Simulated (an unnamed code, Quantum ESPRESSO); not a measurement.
## LuHg (Pm-3m): faulty phonon inputs

What do faulty inputs do to a phonon run on LuHg (Pm-3m)?

Calculated with Quantum ESPRESSO 7.5; DFT LDA, scalar-relativistic, plane waves, JTH PAW pseudopotentials.

**1. The starting structure**

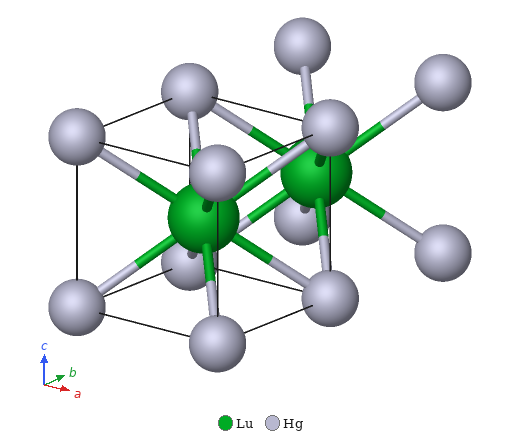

The cell as given, from a free direction (lutetium green, mercury light grey). 1×2×1 cells are drawn. Some periodic images of atoms are drawn too.

**2. Ground state**

Perturbation theory inherits every error of the wavefunctions, so the threshold is set near the limit of the arithmetic. Occupations are smeared.

Contents of scf.in:

```
&control
   calculation = 'scf'
   prefix = 'x'
   outdir = './tmp'
   pseudo_dir = './pseudo'
   tprnfor = .true.
   tstress = .true.
/
&system
   ibrav = 1
   celldm(1) = 6.68389279
   nat = 2
   ntyp = 2
   ecutwfc = 40.0
   ecutrho = 200.0
   occupations = 'smearing'
   smearing = 'mv'
   degauss = 0.02
/
&electrons
   conv_thr = 1.0d-12
   mixing_beta = 0.7
   electron_maxstep = 100
/
ATOMIC_SPECIES
 Lu    174.9668  Lu.upf
 Hg    200.5920  Hg.upf
ATOMIC_POSITIONS crystal
 Lu     0.500000000   0.500000000   0.500000000
 Hg     0.000000000   0.000000000   0.000000000
K_POINTS automatic
 8 8 8 0 0 0
```

Launch:

```bash
OMP_NUM_THREADS=1 mpirun -n 4 pw.x -nk 4 -in scf.in > scf.out
```

The log of the run:

```text
[banners, grids, parts of the stress and lines that vanish by symmetry left out]
Program PWSCF v.7.5
     file Lu.upf: wavefunction(s)  5S 6S 5P 0P 5D 0D 4F 0F renormalized
     file Hg.upf: wavefunction(s)  6S 0S 6P 0P 5D 0D renormalized
[...]
kinetic-energy cutoff     =      40.0000  Ry
     charge density cutoff     =     200.0000  Ry
     scf convergence threshold =      1.0E-12
[...]
Exchange-correlation= SLA PW NOGX NOGC
                           (   1   4   0   0   0   0   0)
[...]
48 Sym. Ops., with inversion, found
[...]
number of k points=    35  Marzari-Vanderbilt smearing, width (Ry)=  0.0200
[...]
c_bands:  1 eigenvalues not converged
[...]
c_bands:  1 eigenvalues not converged
     c_bands:  3 eigenvalues not converged
     c_bands:  3 eigenvalues not converged
     c_bands:  3 eigenvalues not converged
     c_bands:  4 eigenvalues not converged
     c_bands:  2 eigenvalues not converged
[...]
c_bands:  1 eigenvalues not converged
[...]
End of self-consistent calculation
[...]
the Fermi energy is    17.9104 ev
!    total energy              =   -1846.41935645 Ry
[...]
convergence has been achieved in  40 iterations
[...]
atom    1 type  1   force =     0.00000000    0.00000000    0.00000000
     atom    2 type  2   force =     0.00000000    0.00000000    0.00000000
     Total force =     0.000000     Total SCF correction =     0.000000
[...]
total   stress  (Ry/bohr**3)                   (kbar)     P=        0.71
[...]
XML data file, charge density, pseudopotentials, collected wavefunctions

   JOB DONE.
```

It took 27 s on 4 MPI ranks of Arm Neoverse V2, shared host.

This step gave:

```
volume per atom   : 22.12 Å³
pressure          : 0.071 GPa
gap on the k-mesh : 0 eV
```

The cell stands at 0.071 GPa, close enough for phonons.

**3. Linear response at Γ**

At q = 0 one unit cell holds all displacements; symmetry groups them into irreducible representations that are solved one by one. With smeared occupations no response to a homogeneous field can be asked.

Contents of ph.in:

```
phonons
&inputph
   prefix = 'x'
   outdir = './tmp'
   fildyn = 'g.dyn'
   tr2_ph = 1.0d-18
   alpha_mix(1) = 0.4
   nmix_ph = 8
/
0.000000000 0.000000000 0.000000000
```

Launch:

```bash
OMP_NUM_THREADS=1 mpirun -n 4 ph.x -nk 4 -in ph.in > ph.out
```

The log of the run:

```text
[banners, grids, parts of the stress and lines that vanish by symmetry left out]
[banner, memory and clock lines left out]
Program PHONON v.7.5

     ./tmp/x.save/

     file Lu.upf: wavefunction(s)  5S 6S 5P 0P 5D 0D 4F 0F renormalized
     file Hg.upf: wavefunction(s)  6S 0S 6P 0P 5D 0D renormalized

     IMPORTANT: XC functional enforced from input :
     Exchange-correlation= PW
                           (   1   4   0   0   0   0   0)
     Any further DFT definition will be discarded
     Please, verify this is what you really want

     G-vector sticks info

     Reading collected, re-writing distributed wavefunctions in ./tmp/

     Number and degeneracy of irreps per q-point
       N         xq(1)         xq(2)         xq(3)   N irreps
       1   0.000000000   0.000000000   0.000000000       2
        3   3

     Calculation of q =    0.0000000   0.0000000   0.0000000

     phonons

     bravais-lattice index     =            1
     lattice parameter (alat)  =       6.6839  a.u.
     unit-cell volume          =     298.5991 (a.u.)^3
     number of atoms/cell      =            2
     number of atomic types    =            2
     kinetic-energy cut-off    =      40.0000  Ry
     charge density cut-off    =     200.0000  Ry
     convergence threshold     =      1.0E-18
     beta                      =       0.4000
     number of iterations used =            8
     Exchange-correlation= PW
                           (   1   4   0   0   0   0   0)

     celldm(1)=    6.68389  celldm(2)=    0.00000  celldm(3)=    0.00000
     celldm(4)=    0.00000  celldm(5)=    0.00000  celldm(6)=    0.00000

     crystal axes: (cart. coord. in units of alat)
               a(1) = (  1.0000  0.0000  0.0000 )
               a(2) = (  0.0000  1.0000  0.0000 )
               a(3) = (  0.0000  0.0000  1.0000 )

     reciprocal axes: (cart. coord. in units 2 pi/alat)
               b(1) = (  1.0000  0.0000  0.0000 )
               b(2) = (  0.0000  1.0000  0.0000 )
               b(3) = (  0.0000  0.0000  1.0000 )

     Atoms inside the unit cell:

     Cartesian axes

     site n.  atom      mass           positions (alat units)
        1  Lu    174.9668   tau(    1) = (    0.50000    0.50000    0.50000  )
        2  Hg    200.5920   tau(    2) = (    0.00000    0.00000    0.00000  )

     Computing dynamical matrix for
                    q = (   0.0000000   0.0000000   0.0000000 )

     49 Sym.Ops. (with q -> -q+G )

     G cutoff =  226.3233  (  14243 G-vectors)     FFT grid: ( 32, 32, 32)
     G cutoff =  181.0586  (  10251 G-vectors)  smooth grid: ( 27, 27, 27)

     number of k points=    35  Marzari-Vanderbilt smearing, width (Ry)=  0.0200
                       cart. coord. in units 2pi/alat
        k(    1) = (   0.0000000   0.0000000   0.0000000), wk =   0.0039062
        k(    2) = (   0.0000000   0.0000000   0.1250000), wk =   0.0234375
        k(    3) = (   0.0000000   0.0000000   0.2500000), wk =   0.0234375
        [... further k-points left out ...]

     PseudoPot. # 1 for Lu read from file:
     ./pseudo/Lu.upf
     Pseudo is Projector augmented-wave + core cor, Zval = 25.0
     Shape of augmentation charge: SINC**2
     Using radial grid of 1118 points,  8 beta functions with:
                l(1) =   0
                l(2) =   0
                l(3) =   1
                l(4) =   1
                l(5) =   2
                l(6) =   2
                l(7) =   3
                l(8) =   3
     Q(r) pseudized with 0 coefficients

     PseudoPot. # 2 for Hg read from file:
     ./pseudo/Hg.upf
     Pseudo is Projector augmented-wave + core cor, Zval = 12.0
     Shape of augmentation charge: SINC**2
     Using radial grid of 1128 points,  6 beta functions with:
                l(1) =   0
                l(2) =   0
                l(3) =   1
                l(4) =   1
                l(5) =   2
                l(6) =   2
     Q(r) pseudized with 0 coefficients

     Mode symmetry, O_h (m-3m)  point group:

     Atomic displacements:
     There are    2 irreducible representations

     Representation     1      3 modes -  To be done

     Representation     2      3 modes -  To be done

     Alpha used in Ewald sum =   1.9000

     Representation #   1 modes #   1   2   3

     Self-consistent Calculation
      thresh= 1.000E-02 alpha_mix =  0.400 |ddv_scf|^2 =  3.134E-06
      thresh= 1.770E-04 alpha_mix =  0.400 |ddv_scf|^2 =  1.053E-07
      thresh= 3.244E-05 alpha_mix =  0.400 |ddv_scf|^2 =  3.568E-09
      thresh= 5.973E-06 alpha_mix =  0.400 |ddv_scf|^2 =  2.049E-10
      thresh= 1.431E-06 alpha_mix =  0.400 |ddv_scf|^2 =  1.459E-12
      thresh= 1.208E-07 alpha_mix =  0.400 |ddv_scf|^2 =  1.212E-13
      thresh= 3.481E-08 alpha_mix =  0.400 |ddv_scf|^2 =  3.337E-15
      thresh= 5.777E-09 alpha_mix =  0.400 |ddv_scf|^2 =  2.924E-18
      thresh= 1.710E-10 alpha_mix =  0.400 |ddv_scf|^2 =  8.263E-19

     End of self-consistent calculation

     Convergence has been achieved

     Representation #   2 modes #   4   5   6

     Self-consistent Calculation
      thresh= 1.000E-02 alpha_mix =  0.400 |ddv_scf|^2 =  3.658E-05
      thresh= 6.048E-04 alpha_mix =  0.400 |ddv_scf|^2 =  1.997E-07
      thresh= 4.468E-05 alpha_mix =  0.400 |ddv_scf|^2 =  2.086E-08
      thresh= 1.444E-05 alpha_mix =  0.400 |ddv_scf|^2 =  8.418E-10
      thresh= 2.901E-06 alpha_mix =  0.400 |ddv_scf|^2 =  3.974E-12
      thresh= 1.993E-07 alpha_mix =  0.400 |ddv_scf|^2 =  7.131E-13
      thresh= 8.444E-08 alpha_mix =  0.400 |ddv_scf|^2 =  1.677E-14
      thresh= 1.295E-08 alpha_mix =  0.400 |ddv_scf|^2 =  6.446E-17
      thresh= 8.029E-10 alpha_mix =  0.400 |ddv_scf|^2 =  1.124E-17
      thresh= 3.352E-10 alpha_mix =  0.400 |ddv_scf|^2 =  4.725E-20

     End of self-consistent calculation

     Convergence has been achieved

     Number of q in the star =    1
     List of q in the star:
          1   0.000000000   0.000000000   0.000000000

     Diagonalizing the dynamical matrix

     q = (    0.000000000   0.000000000   0.000000000 )

 **************************************************************************
     freq (    1) =       0.052649 [THz] =       1.756174 [cm-1]
     freq (    2) =       0.052649 [THz] =       1.756174 [cm-1]
     freq (    3) =       0.052649 [THz] =       1.756174 [cm-1]
     freq (    4) =       2.830197 [THz] =      94.405223 [cm-1]
     freq (    5) =       2.830197 [THz] =      94.405223 [cm-1]
     freq (    6) =       2.830197 [THz] =      94.405223 [cm-1]
 **************************************************************************

     Mode symmetry, O_h (m-3m)  point group:

     freq (   1-   3) =          1.8  [cm-1]   --> T_1u G_15  G_4- I
     freq (   4-   6) =         94.4  [cm-1]   --> T_1u G_15  G_4- I
```

Wall time 2.7 min (4 MPI ranks); 11 min of CPU time.

This step gave:

| Quantity | Value |
| --- | --- |
| largest acoustic frequency at the zone centre before the sum rule | 1.76 cm⁻¹ |
| highest optical zone-centre mode (no LO-TO term) | 94.41 cm⁻¹ |
| lowest optical zone-centre mode | 94.41 cm⁻¹ |

Optical modes; normalised displacements of the dynamical-matrix file. The modes at Γ (shares of kinetic energy by element, %):

| mode | frequency (cm⁻¹) | symmetry | Lu % | Hg % |
| --- | --- | --- | --- | --- |
| 1 | 94.4 | T1u | 53 | 47 |
| 2 | 94.4 | T1u | 53 | 47 |
| 3 | 94.4 | T1u | 53 | 47 |

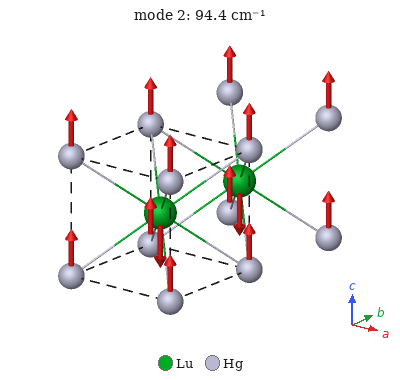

Displacement patterns of mode 2 at Γ; arrows are exaggerated. 1×2×1 cells are drawn. Some periodic images of atoms are drawn too.

The acoustic modes at Γ come out as far as 1.8 cm⁻¹ from zero, where they should vanish, a small numerical error.

**4. Self-consistent run for the response: a meta-GGA with ultrasoft or PAW files**

A fault is put into the input on purpose.

Changes to scf.in since step 2:

```diff
@@ -15,2 +15,3 @@
    ecutrho = 200.0
+   input_dft = 'tpss'
    occupations = 'smearing'
@@ -20,5 +21,5 @@
 &electrons
-   conv_thr = 1.0d-12
+   conv_thr = 1.0d-10
    mixing_beta = 0.7
-   electron_maxstep = 100
+   electron_maxstep = 60
 /
```

Launch:

```bash
OMP_NUM_THREADS=1 mpirun -n 4 pw.x -nk 4 -in scf.in > scf.out
```

The log of the run:

```text
[banner, memory and clock lines left out]
Program PWSCF v.7.5

     file Lu.upf: wavefunction(s)  5S 6S 5P 0P 5D 0D 4F 0F renormalized
     file Hg.upf: wavefunction(s)  6S 0S 6P 0P 5D 0D renormalized

     IMPORTANT: XC functional enforced from input :
     Exchange-correlation= TPSS
                           (   0   0   0   0   0   1   0)
     Any further DFT definition will be discarded
     Please, verify this is what you really want

 %%%%%%%%%%%%%%%%%%%%%%%%%%%%%%%%%%%%%%%%%%%%%%%%%%%%%%%%%%%%%%%%%%%%%%%%%%%%%%
     Error in routine setup (1):
     Meta-GGA not implemented with USPP/PAW
 %%%%%%%%%%%%%%%%%%%%%%%%%%%%%%%%%%%%%%%%%%%%%%%%%%%%%%%%%%%%%%%%%%%%%%%%%%%%%%

     stopping ...
[abort message of the MPI launcher left out]
[abort message of the MPI launcher left out]

```

Run time: 0.76 s. Hardware: 4 MPI ranks.

The program refused the input: “Error in routine setup (1)”.

The fault: a meta-GGA with ultrasoft or PAW files.

pw.x runs meta-GGAs with norm-conserving files alone.

**5. Self-consistent run for the response: a cutoff typed in eV**

A fault is put into the input on purpose.

Changes to scf.in since step 4:

```diff
@@ -13,5 +13,4 @@
    ntyp = 2
-   ecutwfc = 40.0
-   ecutrho = 200.0
-   input_dft = 'tpss'
+   ecutwfc = 544
+   ecutrho = 2720.0
    occupations = 'smearing'
```

The log of the run:

```text
[banners, grids, parts of the stress and lines that vanish by symmetry left out]
[banner, memory and clock lines left out]
Program PWSCF v.7.5

[...]
kinetic-energy cutoff     =     544.0000  Ry
     charge density cutoff     =    2720.0000  Ry
     scf convergence threshold =      1.0E-10
[...]
Exchange-correlation= SLA PW NOGX NOGC
                           (   1   4   0   0   0   0   0)
[...]
48 Sym. Ops., with inversion, found
[...]
number of k points=    35  Marzari-Vanderbilt smearing, width (Ry)=  0.0200
[...]
iteration #  3     ecut=   544.00 Ry     beta= 0.70
     Davidson diagonalization with overlap

[key lines of the parts left out:]
total energy              =   -1848.99123920 Ry
```

It took 90 s on 4 MPI ranks.

The run was cut off at its time limit.

The fault: a cutoff typed in eV.

pw.x reads Rydberg, so the basis is 13.6 times higher in energy and about 50 times larger than meant.

**6. What came out**

* A meta-GGA with ultrasoft or PAW files (pw.x): refused: Error in routine setup (1)
* A cutoff typed in eV (pw.x): cut off at the time limit

**Reading.** An error message ends the chain for a meta-GGA with ultrasoft or PAW files. With a cutoff typed in eV the run met its time limit without a result.

[Host names and launcher messages were left out of these logs when they were recorded.]

[Logs are printed without paths, hosts, clocks, repeated set-up lines and the standing remarks that a program may print on its own settings, such as how far it seeks lower states.]

[Hosts, paths, dates, database ids (printed as entryN), source tags and the programs' standing remarks are cut or masked in the printed files.]
